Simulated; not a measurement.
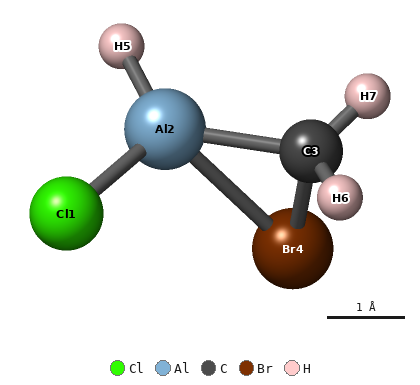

*The input geometry (ball-and-stick view, seen at a tilt; atoms are numbered from 1 in the order of the input). Sticks mark near contacts.*

Bond lengths as drawn: Al–Br 2.63 Å, Al–C 1.95 Å, Al–Cl 2.10 Å, Al–H 1.57 Å, Br–C 2.01 Å and C–H 1.09 Å.

# Run report: CH$_{3}$AlBrCl, single-point calculation

The run: single-point calculation of CH$_{3}$AlBrCl. Method and program: RKS B3LYP/aug-pcseg-2.

The geometry comes from this level: PBE0-D4/def2-TZVP.

### Input file
```yaml
crystal:
  periodic: [false, false, false]
  atoms:
    - {symbol: Cl, position_ang: [-2.603596, 0.099444, 0.496103]}
    - {symbol: Al, position_ang: [-0.730853, 0.605971, -0.308349]}
    - {symbol: C, position_ang: [0.827919, -0.251827, 0.483140]}
    - {symbol: Br, position_ang: [0.610521, -1.529263, -1.053973]}
    - {symbol: H, position_ang: [-0.611536, 1.712272, -1.415853]}
    - {symbol: H, position_ang: [0.739797, -0.862055, 1.377931]}
    - {symbol: H, position_ang: [1.828948, 0.157358, 0.375300]}
basis:
  gaussian: {orbitals: aug-pcseg-2}
hamiltonian: {xc: {name: B3LYP}}
accuracy: high
```

Launch command:
```bash
dft run in.yaml --threads 2 --pin off --events-out ev --progress --plain --max-ram 4352MiB
```

### What the program printed
```
Functional definition: B3LYP
  name "B3LYP"
  cite "Stephens, Devlin, Chabalowski & Frisch, J. Phys. Chem. 98, 11623 (1994) doi:10.1021/j100096a001"
  cite "Becke, Phys. Rev. A 38, 3098 (1988) doi:10.1103/PhysRevA.38.3098"
  cite "Lee, Yang & Parr, Phys. Rev. B 37, 785 (1988) doi:10.1103/PhysRevB.37.785"
  cite "Vosko, Wilk & Nusair, Can. J. Phys. 58, 1200 (1980) doi:10.1139/p80-159"
  parameter a0 = 0.2
  parameter ax = 0.72
  parameter ac = 0.81
  exchange = (1 - a0 - ax)*slater_x + ax*b88_x + a0*exact_x
  correlation = (1 - ac)*vwn_rpa_c + ac*lyp_c
4148 factors; integrals over basis functions are off by at most 4.7e-9 eV
mean field evaluation 1: about -90249.8709 eV, gradient 6.0e1 eV
mean field evaluation 2: about -90238.6892 eV, gradient 8.1e1 eV
mean field evaluation 4: about -90258.3305 eV, gradient 4.6e0 eV
mean field evaluation 8: about -90258.4667 eV, gradient 2.5e-1 eV
mean field evaluation 16: about -90258.4669 eV, gradient 6.3e-5 eV
mean field -90258.46687716 eV, -3316.9374783494 hartree, gradient 8.5e-8 eV, S^2 0.000000; 0 other end points of the search recorded, 0 dependent functions left out
reference -90258.46692557 eV, -3316.9374801286 hartree; 37, 37 occupied and 237, 237 virtual orbitals, 4148 factors
Total energy: -90258.46692557 eV, -3316.9374801286 hartree
```

### Summary

```json
{"quantity": "outcome", "value": "converged"}
{"quantity": "total energy", "value": "−90258.4669 eV"}
{"quantity": "SCF solution under orbital rotations", "value": "stable"}
{"quantity": "hardware", "value": "2 threads of Arm Neoverse V1, 23 GiB of memory available, shared host"}
{"quantity": "wall time", "value": "42 s (CPU time 82 s)"}
{"quantity": "peak memory", "value": "2.2 GiB"}
```
